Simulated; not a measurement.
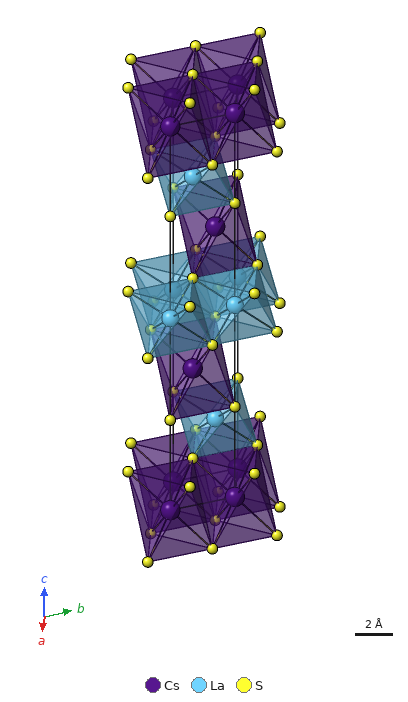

**Figure 1.** The structure (polyhedral view of the cell 3 times as large as that of the calculation, set on its symmetry axes, seen at an oblique angle; polyhedra are completed across the faces of the cell).

**Phonon calculation of CsLaS2**

- system: CsLaS2 (4 atoms in the cell)
- method: DFT, r2SCAN, PAW with the program's default frozen-core files, scalar-relativistic; harmonic phonons by finite displacements, no spin polarisation

The structure derives from a Materials Project entry. It belongs to a series of runs on one base structure; here: zone-centre phonons by PAW under 15 GPa.

**Input**
```yaml
crystal:
  lattice:
    - [1.99499144177, 1.15180884594, 7.5970765238]
    - [-1.99499144177, 1.15180884594, 7.5970765238]
    - [0.0, -2.30361769187, 7.5970765238]
  atoms:
    - { symbol: Cs, position: [0.0, 0.0, 0.0] }
    - { symbol: La, position: [0.5, 0.5, 0.5] }
    - { symbol: S, position: [0.234644049684, 0.234644049684, 0.234644049684] }
    - { symbol: S, position: [0.765355950316, 0.765355950316, 0.765355950316] }
kpoints:
  mp_grid: { grid: [6, 6, 6] }
scf:
  occupations: { method: fixed }
hamiltonian:
  xc: r2scan
  pseudopotentials: { kind: paw }
phonons:
  supercell: [1, 1, 1]
```

Hardware: 1 thread of Intel Xeon (Sapphire Rapids), 64 GiB of memory available, shared host.

Run as:
```bash
dft run input.yaml --threads 1 --pin off --max-ram 3072MiB --backend cpu --events-out ev --progress --plain --runs-dir out
```

**Log**
```
Engine: dft, x86_64-unknown-linux-gnu
Pseudopotentials: kind: paw
Pseudopotential: Cs, paw, valence charge 9, recommended cutoff 500 eV (meta_gga), Cs.paw
Pseudopotential: La, paw, valence charge 11, recommended cutoff 500 eV (meta_gga), La.paw
Pseudopotential: S, paw, valence charge 6, recommended cutoff 500 eV (meta_gga), S.paw
Functional definition: r2SCAN
  parameter k0 = 0.174
  parameter k1 = 0.065
  parameter a1 = 4.9479
  exchange = r2scan_x(k0 = k0, k1 = k1, a1 = a1)
  correlation = r2scan_c
Crystal: 4 atoms, lattice volume = 104.742 Å³
Basis set: ecut = 500 eV, 2679 PW (Γ), exchange–correlation on 360×360×360 points (216 copies of the dense FFT grid, shifted against one another)
Bands: 20, of which v1, the nominal top of the filled ones, is band 16 counted from 1 (15 counted from 0)
Symmetry: 12 space group operations
k-points: 32 of 216
Non-local potential: Cs, projectors of the file, l = 0: 3, l = 1: 2, l = 2: 2, l = 3: 2
Non-local potential: La, projectors of the file, l = 0: 3, l = 1: 2, l = 2: 2, l = 3: 3
Non-local potential: S, projectors of the file, l = 0: 2, l = 1: 2, l = 2: 2
PAW form: soft (Blöchl's): semilocal exchange-correlation on the pseudo side does not see the compensation charge
PAW frozen core: Cs, regenerated for the run's functional (the file was generated under x = pbe(κ = 0.804, μ = 0.2195149727645171), c = pbe(β = 0.06672455060314922))
PAW frozen core: La, regenerated for the run's functional (the file was generated under x = pbe(κ = 0.804, μ = 0.2195149727645171), c = pbe(β = 0.06672455060314922))
PAW frozen core: S, regenerated for the run's functional (the file was generated under x = pbe(κ = 0.804, μ = 0.2195149727645171), c = pbe(β = 0.06672455060314922))
PAW one-centre angular grid: Cs, 302 points (default); XC on 160 Gauss nodes
PAW one-centre angular grid: La, 974 points (default); XC on 160 Gauss nodes
PAW one-centre angular grid: S, 302 points (default); XC on 160 Gauss nodes
Initial density: superposition of atomic densities (neutral atoms: chi_scale 0, normalization atom), corrected by the library's trained network
Initial wavefunctions: pseudopotential atomic-orbital guess
Functional: x = r2scan, c = r2scan; τ floored in thin density (d = 2e-4 eV/Å³)
SCF iter   1: F=—  HF=-13769.820774 eV  |F-HF|=—  |Δ(HF+E_count)|=         —  Δρ=5.89e-3  dr2=5.19e-2  dr2_τ=2.55e-2  ethr=1.77e-3  ⟨swp⟩=6.1  Hψ=3168  notcnv=0  defer=47
preconditioner: auto → Resta (q_TF=auto, 2.239 Å⁻¹)  ε∞=3.9  [insulator: Δε(μ)=2.351 eV  Ē_g=11.251 eV  n_scr=22 (ndim 8)  ℏωp=19.2 eV  f_vac=0.003  ε∞_Penn≈3.9]
SCF iter   2: F=—  HF=-13769.915961 eV  |F-HF|=—  |Δ(HF+E_count)|=   9.52e-2  Δρ=2.84e-3  dr2=8.29e-3  dr2_τ=5.00e-4  ethr=1.62e-4  ⟨swp⟩=3.5  Hψ=1623  notcnv=0  defer=56
SCF iter   3: F=—  HF=-13769.914849 eV  |F-HF|=—  |Δ(HF+E_count)|=   1.11e-3  Δρ=7.01e-4  dr2=3.37e-4  dr2_τ=2.85e-5  ethr=2.59e-5  ⟨swp⟩=3.9  Hψ=1324  notcnv=0  defer=58
SCF iter   4: F=—  HF=-13769.914945 eV  |F-HF|=—  |Δ(HF+E_count)|=   9.56e-5  Δρ=1.87e-4  dr2=6.01e-5  dr2_τ=2.91e-6  ethr=1.05e-6  ⟨swp⟩=2.5  Hψ=1200  notcnv=0  defer=60
SCF iter   5: F=—  HF=-13769.914943 eV  |F-HF|=—  |Δ(HF+E_count)|=   1.83e-6  Δρ=5.55e-5  dr2=3.66e-6  dr2_τ=1.15e-7  ethr=1.88e-7  ⟨swp⟩=2.1  Hψ=982  notcnv=0  defer=51
SCF iter   6: F=—  HF=-13769.914947 eV  |F-HF|=—  |Δ(HF+E_count)|=   4.05e-6  Δρ=8.94e-6  dr2=1.51e-7  dr2_τ=3.42e-9  ethr=1.14e-8  ⟨swp⟩=2.2  Hψ=1143  notcnv=0  defer=39
SCF iter   7: F=—  HF=-13769.914828 eV  |F-HF|=—  |Δ(HF+E_count)|=   1.19e-4  Δρ=3.17e-6  dr2=1.67e-8  dr2_τ=4.02e-10  ethr=4.72e-10  ⟨swp⟩=2.0  Hψ=1085  notcnv=0  defer=24
SCF iter   8: F=—  HF=-13769.914828 eV  |F-HF|=—  |Δ(HF+E_count)|=   2.24e-9  Δρ=8.11e-7  dr2=1.18e-9  dr2_τ=2.51e-11  ethr=5.23e-11  ⟨swp⟩=2.2  Hψ=984  notcnv=0  defer=24
SCF iter   9: F=-13769.914828 eV  HF=-13769.914828 eV  |F-HF|=1.64e-11  |Δ(HF+E_count)|=  2.73e-11  Δρ=1.64e-7  dr2=4.77e-11  dr2_τ=6.83e-13  ethr=1.00e-12  ⟨swp⟩=9.0  Hψ=4346  notcnv=0
SCF 1 converged in 9 iterations: F = -13769.914828 eV  dr2 = 4.77e-11
  greatest PAW one-centre occupation: 0.967 electrons in one spin orbital (limit 2), on the La atom at site 1 (counted from 0), in its partial waves of l = 0
Initial density: handed on by an earlier stage of this run
Initial wavefunctions: those handed on with the density
iter 1 solved again at ethr=1.00e-12 eV; its pass at ethr=3.10e-3 eV (dr2=4.16e-11 eV) is discarded
SCF iter   1: F=—  HF=-13769.914828 eV  |F-HF|=—  |Δ(HF+E_count)|=         —  Δρ=1.64e-7  dr2=4.73e-11  dr2_τ=6.89e-13  ethr=1.00e-12  ⟨swp⟩=2.7  Hψ=3097  notcnv=0
preconditioner: auto → Resta (q_TF=auto, 2.239 Å⁻¹)  ε∞=4.0  [insulator: Δε(μ)=2.344 eV  Ē_g=11.091 eV  n_scr=22 (ndim 8)  ℏωp=19.2 eV  f_vac=0.002  ε∞_Penn≈4.0]
SCF iter   2: F=-13769.914828 eV  HF=-13769.914828 eV  |F-HF|=0.00e0  |Δ(HF+E_count)|=  5.46e-12  Δρ=9.68e-8  dr2=9.71e-12  dr2_τ=5.57e-13  ethr=1.00e-12  ⟨swp⟩=4.2  Hψ=2293  notcnv=0
SCF 2 converged in 2 iterations: F = -13769.914828 eV  dr2 = 9.71e-12
Symmetry: 2 space group operations
k-points: 68 of 216 (time reversal used)
iter 1 solved again at ethr=2.23e-8 eV; its pass at ethr=3.10e-3 eV (dr2=7.13e-6 eV) is discarded
SCF iter   1: F=—  HF=-13769.914932 eV  |F-HF|=—  |Δ(HF+E_count)|=         —  Δρ=3.46e-5  dr2=3.04e-6  dr2_τ=8.43e-8  ethr=2.23e-8  ⟨swp⟩=3.0  Hψ=7093  notcnv=0  defer=69
SCF iter   2: F=—  HF=-13769.914815 eV  |F-HF|=—  |Δ(HF+E_count)|=   1.18e-4  Δρ=1.40e-5  dr2=3.68e-7  dr2_τ=1.08e-8  ethr=9.49e-9  ⟨swp⟩=2.2  Hψ=1902  notcnv=0  defer=68
SCF iter   3: F=—  HF=-13769.914815 eV  |F-HF|=—  |Δ(HF+E_count)|=   6.40e-8  Δρ=4.26e-6  dr2=1.81e-8  dr2_τ=3.90e-10  ethr=1.15e-9  ⟨swp⟩=2.1  Hψ=2118  notcnv=0  defer=68
SCF iter   4: F=—  HF=-13769.914815 eV  |F-HF|=—  |Δ(HF+E_count)|=   6.34e-9  Δρ=6.07e-7  dr2=3.68e-10  dr2_τ=1.35e-11  ethr=5.65e-11  ⟨swp⟩=2.0  Hψ=2223  notcnv=0  defer=68
SCF iter   5: F=—  HF=-13769.914815 eV  |F-HF|=—  |Δ(HF+E_count)|=  2.40e-10  Δρ=1.17e-7  dr2=1.48e-11  dr2_τ=9.53e-13  ethr=1.15e-12  ⟨swp⟩=2.0  Hψ=2376  notcnv=0  defer=68
SCF iter   6: F=-13769.914815 eV  HF=-13769.914815 eV  |F-HF|=5.46e-12  |Δ(HF+E_count)|=  1.27e-11  Δρ=2.87e-8  dr2=1.20e-12  dr2_τ=1.22e-13  ethr=1.00e-12  ⟨swp⟩=6.0  Hψ=6612  notcnv=0
SCF 3 converged in 6 iterations: F = -13769.914815 eV  dr2 = 1.20e-12
iter 1 solved again at ethr=3.04e-8 eV; its pass at ethr=3.10e-3 eV (dr2=9.71e-6 eV) is discarded
SCF iter   1: F=—  HF=-13769.914918 eV  |F-HF|=—  |Δ(HF+E_count)|=         —  Δρ=7.61e-5  dr2=7.46e-6  dr2_τ=4.24e-7  ethr=3.04e-8  ⟨swp⟩=3.0  Hψ=7714  notcnv=0  defer=120
SCF iter   2: F=—  HF=-13769.914917 eV  |F-HF|=—  |Δ(HF+E_count)|=   1.14e-6  Δρ=3.74e-5  dr2=1.61e-6  dr2_τ=2.58e-8  ethr=2.33e-8  ⟨swp⟩=2.7  Hψ=2229  notcnv=0  defer=93
SCF iter   3: F=—  HF=-13769.914799 eV  |F-HF|=—  |Δ(HF+E_count)|=   1.18e-4  Δρ=6.77e-6  dr2=4.60e-8  dr2_τ=1.01e-9  ethr=5.04e-9  ⟨swp⟩=2.0  Hψ=2114  notcnv=0  defer=33
SCF iter   4: F=—  HF=-13769.914799 eV  |F-HF|=—  |Δ(HF+E_count)|=   4.30e-8  Δρ=1.37e-6  dr2=2.39e-9  dr2_τ=2.77e-10  ethr=1.44e-10  ⟨swp⟩=2.0  Hψ=2416  notcnv=0  defer=33
SCF iter   5: F=—  HF=-13769.914799 eV  |F-HF|=—  |Δ(HF+E_count)|=  2.20e-10  Δρ=3.30e-7  dr2=1.40e-10  dr2_τ=1.91e-11  ethr=7.47e-12  ⟨swp⟩=2.0  Hψ=2234  notcnv=0  defer=33
SCF iter   6: F=—  HF=-13769.914799 eV  |F-HF|=—  |Δ(HF+E_count)|=  4.55e-11  Δρ=8.92e-8  dr2=1.11e-11  dr2_τ=8.16e-13  ethr=1.00e-12  ⟨swp⟩=2.1  Hψ=2322  notcnv=0  defer=33
SCF iter   7: F=-13769.914799 eV  HF=-13769.914799 eV  |F-HF|=0.00e0  |Δ(HF+E_count)|=  9.09e-12  Δρ=2.11e-8  dr2=6.75e-13  dr2_τ=3.12e-14  ethr=1.00e-12  ⟨swp⟩=6.0  Hψ=6340  notcnv=0
SCF 4 converged in 7 iterations: F = -13769.914799 eV  dr2 = 6.75e-13
iter 1 solved again at ethr=2.74e-8 eV; its pass at ethr=3.10e-3 eV (dr2=8.78e-6 eV) is discarded
SCF iter   1: F=—  HF=-13769.914926 eV  |F-HF|=—  |Δ(HF+E_count)|=         —  Δρ=5.56e-5  dr2=5.16e-6  dr2_τ=2.26e-7  ethr=2.74e-8  ⟨swp⟩=3.0  Hψ=6712  notcnv=0  defer=72
preconditioner: auto → Resta (q_TF=auto, 2.239 Å⁻¹)  ε∞=4.0  [insulator: Δε(μ)=2.342 eV  Ē_g=11.089 eV  n_scr=22 (ndim 8)  ℏωp=19.2 eV  f_vac=0.002  ε∞_Penn≈4.0]
SCF iter   2: F=—  HF=-13769.914927 eV  |F-HF|=—  |Δ(HF+E_count)|=   8.63e-7  Δρ=2.71e-5  dr2=1.00e-6  dr2_τ=1.68e-8  ethr=1.61e-8  ⟨swp⟩=2.0  Hψ=1760  notcnv=0  defer=68
SCF iter   3: F=—  HF=-13769.914809 eV  |F-HF|=—  |Δ(HF+E_count)|=   1.18e-4  Δρ=6.41e-6  dr2=4.67e-8  dr2_τ=2.84e-9  ethr=3.13e-9  ⟨swp⟩=2.0  Hψ=2106  notcnv=0  defer=39
SCF iter   4: F=—  HF=-13769.914809 eV  |F-HF|=—  |Δ(HF+E_count)|=   2.81e-8  Δρ=2.29e-6  dr2=5.54e-9  dr2_τ=2.32e-10  ethr=1.46e-10  ⟨swp⟩=2.3  Hψ=2359  notcnv=0  defer=39
SCF iter   5: F=—  HF=-13769.914809 eV  |F-HF|=—  |Δ(HF+E_count)|=   4.06e-9  Δρ=3.27e-7  dr2=1.35e-10  dr2_τ=1.27e-11  ethr=1.73e-11  ⟨swp⟩=2.0  Hψ=2304  notcnv=0  defer=39
SCF iter   6: F=—  HF=-13769.914809 eV  |F-HF|=—  |Δ(HF+E_count)|=  2.00e-11  Δρ=9.09e-8  dr2=1.18e-11  dr2_τ=1.56e-12  ethr=1.00e-12  ⟨swp⟩=2.1  Hψ=2064  notcnv=0  defer=39
SCF iter   7: F=-13769.914809 eV  HF=-13769.914809 eV  |F-HF|=9.09e-12  |Δ(HF+E_count)|=  5.46e-12  Δρ=2.34e-8  dr2=8.09e-13  dr2_τ=5.04e-14  ethr=1.00e-12  ⟨swp⟩=6.0  Hψ=6451  notcnv=0
SCF 5 converged in 7 iterations: F = -13769.914809 eV  dr2 = 8.09e-13
iter 1 solved again at ethr=2.17e-12 eV; its pass at ethr=3.10e-3 eV (dr2=6.93e-10 eV) is discarded
SCF iter   1: F=—  HF=-13769.914805 eV  |F-HF|=—  |Δ(HF+E_count)|=         —  Δρ=5.63e-7  dr2=4.39e-10  dr2_τ=2.53e-9  ethr=2.17e-12  ⟨swp⟩=3.0  Hψ=6829  notcnv=0  defer=68
preconditioner: auto → Resta (q_TF=auto, 2.239 Å⁻¹)  ε∞=4.0  [insulator: Δε(μ)=2.345 eV  Ē_g=11.092 eV  n_scr=22 (ndim 8)  ℏωp=19.2 eV  f_vac=0.002  ε∞_Penn≈4.0]
SCF iter   2: F=—  HF=-13769.914805 eV  |F-HF|=—  |Δ(HF+E_count)|=  3.26e-10  Δρ=3.16e-7  dr2=8.65e-11  dr2_τ=1.36e-11  ethr=1.37e-12  ⟨swp⟩=2.0  Hψ=2140  notcnv=0  defer=68
SCF iter   3: F=—  HF=-13769.914805 eV  |F-HF|=—  |Δ(HF+E_count)|=  2.91e-11  Δρ=9.12e-8  dr2=8.45e-12  dr2_τ=3.00e-12  ethr=1.00e-12  ⟨swp⟩=1.1  Hψ=1366  notcnv=0  defer=68
SCF iter   4: F=-13769.914805 eV  HF=-13769.914805 eV  |F-HF|=1.82e-12  |Δ(HF+E_count)|=  7.28e-12  Δρ=1.25e-8  dr2=1.63e-13  dr2_τ=1.35e-14  ethr=1.00e-12  ⟨swp⟩=5.9  Hψ=6293  notcnv=0
SCF 6 converged in 4 iterations: F = -13769.914805 eV  dr2 = 1.63e-13
SCF converged after 2 iterations
Free energy (F): -13769.914828 eV
Harris-Foulkes:  -13769.914828 eV  (|F-HF|=0.00e0)
Internal energy: -13769.914828 eV  (E = F + TS)
E sigma→0 (E₀):  -13769.914828 eV
Fermi energy:    7.691426 eV
--- Per-component energies (eV) ---
  E_band       = -46.316727
  E_kinetic    = 562.745663
  E_local      = -761.859533  (includes V_loc(G=0)·N_el)
  E_nonlocal   = 181.733718
  E_hartree    = 269.286267
  E_xc         = -485.851805
  E_vxc        = -496.994992  (∫ρ·V_xc dr)
  E_paw        = -11751.148569  (= ΣΔE_a)
  E_vpaw       = -93.958392  (= ΣTr[D̂ρ^β])
  E_aug_tail   = 0.000002  (compensation charges beyond the density's cutoff)
  E_vtau       = 23.444259  (kinetic-family band-sum trace: ∫τ·v_τ [+ j·A + Jᵃ·Aᵃ] dr)
  E_ewald      = -1784.719428
  E_core_change = -0.101142  (= ΣΔE_core)
  E_smearing   = -0.000000  (= −TS)
  E_closure    = 0.000000  (closes the sum)
  Σ components = -13769.914828   (vs F -13769.914828, Δ=0.00e0)
--- Forces (eV/Å), atoms counted from 1 ---
  atom   1  Cs     0.00000000     0.00000000     0.00000000
  atom   2  La     0.00000000     0.00000000     0.00000000
  atom   3  S      0.00000000     0.00000000     0.00150588
  atom   4  S     -0.00000000    -0.00000000    -0.00150588
  max |Σ_I F_I| component: 2.73e-30 eV/Å
--- Band table (eV; the first three rows and the last of 32) ---
  k-point 0: bands = ["-23.6018", "-13.0777", "-7.7467", "-6.7263", "-6.7263", "-3.6069", "-2.7326", "1.0025", "1.1019", "1.1019", "5.2802", "6.0910", "6.0910", "7.6142", "7.6727", "7.6727", "11.6583", "12.0046", "12.0046", "12.3488"]
  k-point 1: bands = ["-23.5790", "-13.0187", "-7.6185", "-7.1284", "-6.7807", "-3.2764", "-2.8637", "0.6747", "0.8488", "0.9908", "5.6860", "6.2406", "6.2756", "6.9402", "7.4814", "7.4941", "11.3669", "12.1188", "12.2956", "12.6190"]
  k-point 2: bands = ["-23.5328", "-12.8961", "-7.7945", "-7.2744", "-6.8863", "-3.4469", "-2.5898", "0.0330", "0.6437", "0.7827", "5.7436", "6.0327", "6.4006", "6.8813", "7.3298", "7.4352", "10.8992", "12.0095", "12.3244", "12.5071"]
  k-point 31: bands = ["-23.6017", "-13.0805", "-7.7042", "-6.7263", "-6.7263", "-3.9777", "-2.2659", "0.7655", "1.1005", "1.1005", "5.9917", "6.1891", "6.1891", "6.7712", "7.4881", "7.4881", "11.7833", "12.1539", "12.1539", "12.3815"]
--- Phonons: 4 displaced members + reference (amplitude 0.0025 Å, Σ member SCF iterations 24) ---
  symmetry images taken by strict's conditions (phonons.symmetry_images: auto; settled by no image being taken that strict refuses)
  ASR residual: 2.776e-4 → 0.000e0 eV/Å²; symmetrization residual: 4.948e-4 eV/Å²
  largest component of a force at the reference: 1.5e-3 eV/Å
  ASR residual per site (eV/Å²): 2.27e-4 2.78e-4 4.25e-5 4.25e-5
  Γ frequencies (cm⁻¹): 0.00 0.00 0.00 87.40 87.40 158.90 217.53 217.53 237.33 237.33 273.96 309.56
  density of states and harmonic sums: on the 18×18×18 q-mesh, interpolated from the force constants of a 1×1×1 supercell (no non-analytic term)
  largest difference from the sums on the solved wave vectors: F 5.66e-1 eV, S 8.24e-4 and C_V 2.58e-4 eV/K
  zero-point energy: 0.126528 eV/cell   skipped modes (ω ≤ 0): 3   left out of the sums: 4.29e-5 of the cell's modes: C_V's classical limit lies that fraction below 3 k_B per atom; for a crystal, a wire or a layer, F and S can be off by more, and a phonons.interpolated_qmesh denser along its periods is the remedy for the sampling
```

**Summary**

| quantity | value |
| --- | --- |
| outcome | converged |
| space group (tolerance 0.01 Å) | R-3m (166) |
| electrons treated | 32 |
| free energy | −13769.9148 eV |
| Fermi energy | 7.691 eV |
| gap on the k-point mesh | 2.34 eV |
| largest force (length of the vector) | 0.002 eV/Å |
| wall time | 6.3 min |
| peak memory | 2.4 GiB |
